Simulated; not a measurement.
**Al₂H (doublet): PBE, r2SCAN, PBE0, B3LYP over a scan of the angle Al2–Al1–H3, cc-pVTZ**

Aim: run Al₂H (doublet) with these functionals over a scan of the angle Al2–Al1–H3, and hold them against the top wave-function level at the same points.

Computed with an electronic-structure code, Gaussian basis. Level: cc-pVTZ, all electrons in the functionals.

Plan: PBE, r2SCAN, PBE0, B3LYP, at 69.8°; 85.5°; 107.6°; 125.4°; 143.7°; 156.5°; 180.0°.

24 further runs of the same task are left out: 8 for a known fault of the program, 1 for a mislabelled method, 12 that didn't finish, 3 set aside as unsound or not needed.

### 1 The system

The geometry derives from a PBE0/def2-TZVP stationary point (not a proven minimum). One angle is set to the value named; bond lengths are kept.

3 atoms, charge 0, spin multiplicity 2.

Atoms are counted from 1 here; the program's logs count them from 0.

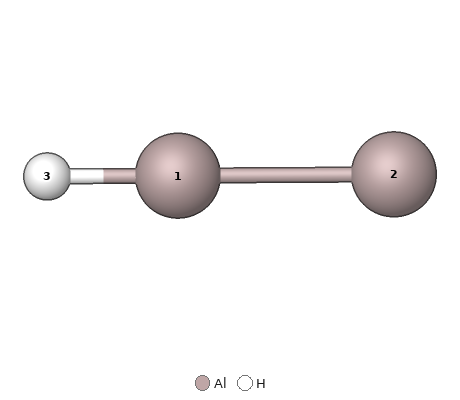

The geometry (aluminium light grey, hydrogen white); atoms are numbered from 1 in the order of the file.

Coordinates:

```
atom   x (Å)   y (Å)    z (Å)
 Al1  0.0000  0.0000   0.3526
 Al2  0.0000  0.0000  -2.3244
  H3  0.0000  0.0000   1.9718
```

No dispersion term is added. B3LYP takes the VWN-RPA correlation.

The geometry shown and the zero of energy belong to the point 180.0°. The yardstick, UCCSDT(Q), and other wave-function levels (R restricted, U unrestricted, valence and pair active spaces) come from earlier runs.

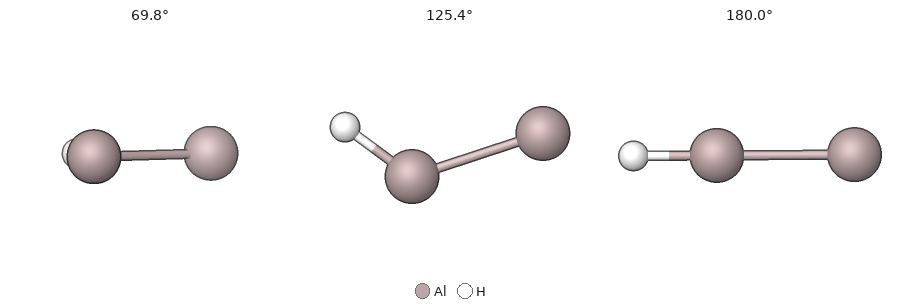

Three points of the scan; sticks are drawn by distance.

### 2 PBE, 69.8°

Input file in.yaml:

```yaml
crystal:
  periodic: [false, false, false]
  atoms:
    - {symbol: Al, position_ang: [-1.101970, 0.000000, 0.734771]}
    - {symbol: Al, position_ang: [1.093526, 0.000000, -0.796828]}
    - {symbol: H, position_ang: [0.226045, 0.000000, 1.661207]}
basis:
  gaussian: {orbitals: cc-pVTZ}
magnetization: {spin_polarized: true, initial_magnetization: 1}
hamiltonian: {xc: {name: PBE}}
output: {orbitals: {seedname: orbitals}}
```

Command:

```
$ dft run in.yaml --threads 1 --pin off --events-out ev --progress --plain --max-ram 2502MiB
```

Standard output (excerpt; [...] marks lines left out):

```text
Functional definition: PBE
  name "PBE"
  cite "Perdew, Burke & Ernzerhof, Phys. Rev. Lett. 77, 3865 (1996) doi:10.1103/PhysRevLett.77.3865"
  parent pbe
[...]
606 factors; their error is unknown
[...]
mean field -13200.54037562 eV, -485.1109111564 hartree, gradient 5.7e-6 eV, S^2 0.765163; 14 other end points of the search recorded, 0 dependent functions left out
reference -13200.54040753 eV, -485.1109123289 hartree; 14, 13 occupied and 68, 69 virtual orbitals, 606 factors
Total energy: -13200.54040753 eV, -485.1109123289 hartree
```

Wall time 20 s (1 thread of Intel Xeon Platinum 8259CL at 2.50GHz, shared host).

From the report: ⟨S²⟩ of the determinant 0.765 (pure doublet: 0.75).

### 3 PBE, 85.5°

Input file in.yaml:

```yaml
crystal:
  periodic: [false, false, false]
  atoms:
    - {symbol: Al, position_ang: [-0.986648, 0.000000, 0.871741]}
    - {symbol: Al, position_ang: [0.979088, 0.000000, -0.945366]}
    - {symbol: H, position_ang: [0.202389, 0.000000, 1.970876]}
basis:
  gaussian: {orbitals: cc-pVTZ}
magnetization: {spin_polarized: true, initial_magnetization: 1}
hamiltonian: {xc: {name: PBE}}
output: {orbitals: {seedname: orbitals}}
```

Launched as before.

Standard output (excerpt; [...] marks lines left out):

```text
Functional definition: PBE
  name "PBE"
  cite "Perdew, Burke & Ernzerhof, Phys. Rev. Lett. 77, 3865 (1996) doi:10.1103/PhysRevLett.77.3865"
  parent pbe
[...]
606 factors; their error is unknown
[...]
mean field -13200.48291789 eV, -485.1087996239 hartree, gradient 5.6e-6 eV, S^2 0.771841; 16 other end points of the search recorded, 0 dependent functions left out
reference -13200.48295115 eV, -485.1088008461 hartree; 14, 13 occupied and 68, 69 virtual orbitals, 606 factors
Total energy: -13200.48295115 eV, -485.1088008461 hartree
```

Run time: 18 s. Hardware: 1 thread of Intel Xeon Platinum 8259CL at 2.50GHz, shared host.

From the report: ⟨S²⟩ of the determinant 0.772 (pure doublet: 0.75).

### 4 PBE, 107.6°

Input file in.yaml:

```yaml
crystal:
  periodic: [false, false, false]
  atoms:
    - {symbol: Al, position_ang: [-0.793548, 0.000000, 1.036328]}
    - {symbol: Al, position_ang: [0.787467, 0.000000, -1.123854]}
    - {symbol: H, position_ang: [0.162779, 0.000000, 2.342983]}
basis:
  gaussian: {orbitals: cc-pVTZ}
magnetization: {spin_polarized: true, initial_magnetization: 1}
hamiltonian: {xc: {name: PBE}}
output: {orbitals: {seedname: orbitals}}
```

Same command.

Standard output (excerpt; [...] marks lines left out):

```text
Functional definition: PBE
  name "PBE"
  cite "Perdew, Burke & Ernzerhof, Phys. Rev. Lett. 77, 3865 (1996) doi:10.1103/PhysRevLett.77.3865"
  parent pbe
[...]
606 factors; their error is unknown
[...]
mean field -13200.53481304 eV, -485.1107067353 hartree, gradient 8.6e-6 eV, S^2 0.774466; 14 other end points of the search recorded, 0 dependent functions left out
reference -13200.53484689 eV, -485.1107079794 hartree; 14, 13 occupied and 68, 69 virtual orbitals, 606 factors
Total energy: -13200.53484689 eV, -485.1107079794 hartree
```

Wall time 22 s (1 thread of Intel Xeon Platinum 8259CL at 2.50GHz, shared host).

From the report: ⟨S²⟩ of the determinant 0.774 (pure doublet: 0.75).

### 5 PBE, 125.4°

Input file in.yaml:

```yaml
crystal:
  periodic: [false, false, false]
  atoms:
    - {symbol: Al, position_ang: [-0.616249, 0.000000, 1.141195]}
    - {symbol: Al, position_ang: [0.611527, 0.000000, -1.237578]}
    - {symbol: H, position_ang: [0.126410, 0.000000, 2.580071]}
basis:
  gaussian: {orbitals: cc-pVTZ}
magnetization: {spin_polarized: true, initial_magnetization: 1}
hamiltonian: {xc: {name: PBE}}
output: {orbitals: {seedname: orbitals}}
```

Launched as before.

Standard output (excerpt; [...] marks lines left out):

```text
Functional definition: PBE
  name "PBE"
  cite "Perdew, Burke & Ernzerhof, Phys. Rev. Lett. 77, 3865 (1996) doi:10.1103/PhysRevLett.77.3865"
  parent pbe
[...]
606 factors; their error is unknown
[...]
mean field -13200.59257047 eV, -485.1128292818 hartree, gradient 6.7e-6 eV, S^2 0.770843; 16 other end points of the search recorded, 0 dependent functions left out
reference -13200.59260450 eV, -485.1128305323 hartree; 14, 13 occupied and 68, 69 virtual orbitals, 606 factors
Total energy: -13200.59260450 eV, -485.1128305323 hartree
```

Run time: 20 s. Hardware: 1 thread of Intel Xeon Platinum 8259CL at 2.50GHz, shared host.

From the report: ⟨S²⟩ of the determinant 0.771 (pure doublet: 0.75).

### 6 PBE, 143.7°

Input file in.yaml:

```yaml
crystal:
  periodic: [false, false, false]
  atoms:
    - {symbol: Al, position_ang: [-0.446094, 0.000000, 0.335027]}
    - {symbol: Al, position_ang: [0.387788, 0.000000, -2.208718]}
    - {symbol: H, position_ang: [0.058306, 0.000000, 1.873691]}
basis:
  gaussian: {orbitals: cc-pVTZ}
magnetization: {spin_polarized: true, initial_magnetization: 1}
hamiltonian: {xc: {name: PBE}}
output: {orbitals: {seedname: orbitals}}
```

The command is unchanged.

Standard output (excerpt; [...] marks lines left out):

```text
Functional definition: PBE
  name "PBE"
  cite "Perdew, Burke & Ernzerhof, Phys. Rev. Lett. 77, 3865 (1996) doi:10.1103/PhysRevLett.77.3865"
  parent pbe
[...]
606 factors; their error is unknown
[...]
mean field -13200.62818538 eV, -485.1141381055 hartree, gradient 5.8e-6 eV, S^2 0.760778; 9 other end points of the search recorded, 0 dependent functions left out
reference -13200.62822078 eV, -485.1141394065 hartree; 14, 13 occupied and 68, 69 virtual orbitals, 606 factors
Total energy: -13200.62822078 eV, -485.1141394065 hartree
```

Wall time 19 s (1 thread of Intel Xeon Platinum 8259CL at 2.50GHz, shared host).

From the report: ⟨S²⟩ of the determinant 0.761 (pure doublet: 0.75).

### 7 PBE, 156.5°

Input file in.yaml:

```yaml
crystal:
  periodic: [false, false, false]
  atoms:
    - {symbol: Al, position_ang: [-0.291626, 0.000000, 0.345181]}
    - {symbol: Al, position_ang: [0.253510, 0.000000, -2.275663]}
    - {symbol: H, position_ang: [0.038116, 0.000000, 1.930481]}
basis:
  gaussian: {orbitals: cc-pVTZ}
magnetization: {spin_polarized: true, initial_magnetization: 1}
hamiltonian: {xc: {name: PBE}}
output: {orbitals: {seedname: orbitals}}
```

The command is unchanged.

Standard output (excerpt; [...] marks lines left out):

```text
Functional definition: PBE
  name "PBE"
  cite "Perdew, Burke & Ernzerhof, Phys. Rev. Lett. 77, 3865 (1996) doi:10.1103/PhysRevLett.77.3865"
  parent pbe
[...]
606 factors; their error is unknown
[...]
mean field -13200.63908059 eV, -485.1145384972 hartree, gradient 6.8e-6 eV, S^2 0.756798; 10 other end points of the search recorded, 0 dependent functions left out
reference -13200.63911630 eV, -485.1145398094 hartree; 14, 13 occupied and 68, 69 virtual orbitals, 606 factors
Total energy: -13200.63911630 eV, -485.1145398094 hartree
```

Wall time 18 s (1 thread of Intel Xeon Platinum 8259CL at 2.50GHz, shared host).

From the report: ⟨S²⟩ of the determinant 0.757 (pure doublet: 0.75).

### 8 PBE, 180.0°

Input file in.yaml:

```yaml
crystal:
  periodic: [false, false, false]
  atoms:
    - {symbol: Al, position_ang: [0.000000, 0.000000, 0.352569]}
    - {symbol: Al, position_ang: [0.000000, 0.000000, -2.324369]}
    - {symbol: H, position_ang: [0.000000, 0.000000, 1.971799]}
basis:
  gaussian: {orbitals: cc-pVTZ}
magnetization: {spin_polarized: true, initial_magnetization: 1}
hamiltonian: {xc: {name: PBE}}
output: {orbitals: {seedname: orbitals}}
```

Same command.

Standard output (excerpt; [...] marks lines left out):

```text
Functional definition: PBE
  name "PBE"
  cite "Perdew, Burke & Ernzerhof, Phys. Rev. Lett. 77, 3865 (1996) doi:10.1103/PhysRevLett.77.3865"
  parent pbe
[...]
606 factors; their error is unknown
[...]
mean field -13200.64143930 eV, -485.1146251782 hartree, gradient 1.0e-5 eV, S^2 0.757208; 9 other end points of the search recorded, 0 dependent functions left out
reference -13200.64147505 eV, -485.1146264921 hartree; 14, 13 occupied and 68, 69 virtual orbitals, 606 factors
Total energy: -13200.64147505 eV, -485.1146264921 hartree
```

It took 9 s on 1 thread of Intel Xeon Platinum 8259CL at 2.50GHz, shared host.

From the report: ⟨S²⟩ of the determinant 0.757 (pure doublet: 0.75).

### 9 r2SCAN, 69.8°

Input file in.yaml:

```yaml
crystal:
  periodic: [false, false, false]
  atoms:
    - {symbol: Al, position_ang: [-1.101970, 0.000000, 0.734771]}
    - {symbol: Al, position_ang: [1.093526, 0.000000, -0.796828]}
    - {symbol: H, position_ang: [0.226045, 0.000000, 1.661207]}
basis:
  gaussian: {orbitals: cc-pVTZ}
magnetization: {spin_polarized: true, initial_magnetization: 1}
hamiltonian: {xc: {name: r2SCAN}}
output: {forces: true}
```

Launched as before.

Standard output:

```text
Functional definition: r2SCAN
  name "r2SCAN"
  cite "Furness, Kaplan, Ning, Perdew & Sun, J. Phys. Chem. Lett. 11, 8208 (2020) doi:10.1021/acs.jpclett.0c02405"
  cite "Furness, Kaplan, Ning, Perdew & Sun, J. Phys. Chem. Lett. 11, 9248 (2020) doi:10.1021/acs.jpclett.0c03077"
  parent r2scan
  parameter k0 = 0.174
  parameter k1 = 0.065
  parameter a1 = 4.9479
  exchange = r2scan_x(k0 = k0, k1 = k1, a1 = a1)
  correlation = r2scan_c
606 factors; their error is unknown
mean field evaluation 1: about -13204.5779 eV, gradient 1.2e1 eV
mean field evaluation 2: about -13194.4915 eV, gradient 3.0e1 eV
mean field evaluation 4: about -13205.9154 eV, gradient 4.8e0 eV
mean field evaluation 8: about -13206.2615 eV, gradient 8.8e-2 eV
mean field evaluation 16: about -13206.2566 eV, gradient 2.3e-2 eV
mean field evaluation 32: about -13206.2567 eV, gradient 2.4e-5 eV
mean field evaluation 64: about -13206.2807 eV, gradient 1.7e-6 eV
mean field evaluation 96: about -13204.5513 eV, gradient 6.0e0 eV
mean field evaluation 128: about -13206.2567 eV, gradient 1.7e-2 eV
mean field evaluation 160: about -13205.8024 eV, gradient 1.6e0 eV
mean field evaluation 192: about -13206.0233 eV, gradient 1.4e0 eV
mean field -13206.28994253 eV, -485.3222038433 hartree, gradient 2.0e-6 eV, S^2 0.836595; 14 other end points of the search recorded, 0 dependent functions left out
the calculation of the forces begins
reference -13206.28995761 eV, -485.3222043972 hartree; 14, 13 occupied and 68, 69 virtual orbitals, 606 factors
Total energy: -13206.28995761 eV, -485.3222043972 hartree
Atom 0 at    -1.101970     0.000000     0.734771 Å, force    -0.633530     0.000000    -0.529807 eV/Å
Atom 1 at     1.093526     0.000000    -0.796828 Å, force    -0.146872    -0.000000     0.281678 eV/Å
Atom 2 at     0.226045     0.000000     1.661207 Å, force     0.780403     0.000000     0.248128 eV/Å
Dipole moment:     0.177154    -0.135899    -0.176695 e Å
```

Run time: 54 s. Hardware: 1 thread of Intel Xeon Platinum 8259CL at 2.50GHz, shared host.

From the report: ⟨S²⟩ of the determinant 0.837 (pure doublet: 0.75).

### 10 r2SCAN, 85.5°

Input file in.yaml:

```yaml
crystal:
  periodic: [false, false, false]
  atoms:
    - {symbol: Al, position_ang: [-0.986648, 0.000000, 0.871741]}
    - {symbol: Al, position_ang: [0.979088, 0.000000, -0.945366]}
    - {symbol: H, position_ang: [0.202389, 0.000000, 1.970876]}
basis:
  gaussian: {orbitals: cc-pVTZ}
magnetization: {spin_polarized: true, initial_magnetization: 1}
hamiltonian: {xc: {name: r2SCAN}}
```

Same command.

Standard output (excerpt; [...] marks lines left out):

```text
Functional definition: r2SCAN
  name "r2SCAN"
  cite "Furness, Kaplan, Ning, Perdew & Sun, J. Phys. Chem. Lett. 11, 8208 (2020) doi:10.1021/acs.jpclett.0c02405"
  cite "Furness, Kaplan, Ning, Perdew & Sun, J. Phys. Chem. Lett. 11, 9248 (2020) doi:10.1021/acs.jpclett.0c03077"
  parent r2scan
[...]
606 factors; their error is unknown
[...]
mean field -13206.24681110 eV, -485.3206187924 hartree, gradient 7.6e-6 eV, S^2 0.904498; 15 other end points of the search recorded, 0 dependent functions left out
reference -13206.24682647 eV, -485.3206193571 hartree; 14, 13 occupied and 68, 69 virtual orbitals, 606 factors
Total energy: -13206.24682647 eV, -485.3206193571 hartree
```

Run time: 41 s. Hardware: 1 thread of Intel Xeon Platinum 8259CL at 2.50GHz, shared host.

From the report: ⟨S²⟩ of the determinant 0.904 (pure doublet: 0.75).

### 11 r2SCAN, 107.6°

Input file in.yaml:

```yaml
crystal:
  periodic: [false, false, false]
  atoms:
    - {symbol: Al, position_ang: [-0.793548, 0.000000, 1.036328]}
    - {symbol: Al, position_ang: [0.787467, 0.000000, -1.123854]}
    - {symbol: H, position_ang: [0.162779, 0.000000, 2.342983]}
basis:
  gaussian: {orbitals: cc-pVTZ}
magnetization: {spin_polarized: true, initial_magnetization: 1}
hamiltonian: {xc: {name: r2SCAN}}
```

Launched as before.

Standard output (excerpt; [...] marks lines left out):

```text
Functional definition: r2SCAN
  name "r2SCAN"
  cite "Furness, Kaplan, Ning, Perdew & Sun, J. Phys. Chem. Lett. 11, 8208 (2020) doi:10.1021/acs.jpclett.0c02405"
  cite "Furness, Kaplan, Ning, Perdew & Sun, J. Phys. Chem. Lett. 11, 9248 (2020) doi:10.1021/acs.jpclett.0c03077"
  parent r2scan
[...]
606 factors; their error is unknown
[...]
mean field -13206.30834574 eV, -485.3228801488 hartree, gradient 7.4e-6 eV, S^2 0.926277; 17 other end points of the search recorded, 0 dependent functions left out
reference -13206.30836134 eV, -485.3228807221 hartree; 14, 13 occupied and 68, 69 virtual orbitals, 606 factors
Total energy: -13206.30836134 eV, -485.3228807221 hartree
```

Wall time 52 s (1 thread of Intel Xeon Platinum 8259CL at 2.50GHz, shared host).

From the report: ⟨S²⟩ of the determinant 0.926 (pure doublet: 0.75).

### 12 r2SCAN, 125.4°

Input file in.yaml:

```yaml
crystal:
  periodic: [false, false, false]
  atoms:
    - {symbol: Al, position_ang: [-0.616249, 0.000000, 1.141195]}
    - {symbol: Al, position_ang: [0.611527, 0.000000, -1.237578]}
    - {symbol: H, position_ang: [0.126410, 0.000000, 2.580071]}
basis:
  gaussian: {orbitals: cc-pVTZ}
magnetization: {spin_polarized: true, initial_magnetization: 1}
hamiltonian: {xc: {name: r2SCAN}}
```

Same command.

Standard output (excerpt; [...] marks lines left out):

```text
Functional definition: r2SCAN
  name "r2SCAN"
  cite "Furness, Kaplan, Ning, Perdew & Sun, J. Phys. Chem. Lett. 11, 8208 (2020) doi:10.1021/acs.jpclett.0c02405"
  cite "Furness, Kaplan, Ning, Perdew & Sun, J. Phys. Chem. Lett. 11, 9248 (2020) doi:10.1021/acs.jpclett.0c03077"
  parent r2scan
[...]
606 factors; their error is unknown
[...]
mean field -13206.36356596 eV, -485.3249094542 hartree, gradient 9.0e-6 eV, S^2 0.909686; 17 other end points of the search recorded, 0 dependent functions left out
reference -13206.36358162 eV, -485.3249100297 hartree; 14, 13 occupied and 68, 69 virtual orbitals, 606 factors
Total energy: -13206.36358162 eV, -485.3249100297 hartree
```

Run time: 53 s. Hardware: 1 thread of Intel Xeon Platinum 8259CL at 2.50GHz, shared host.

From the report: ⟨S²⟩ of the determinant 0.910 (pure doublet: 0.75).

(Part 1 of 3 ends here.)
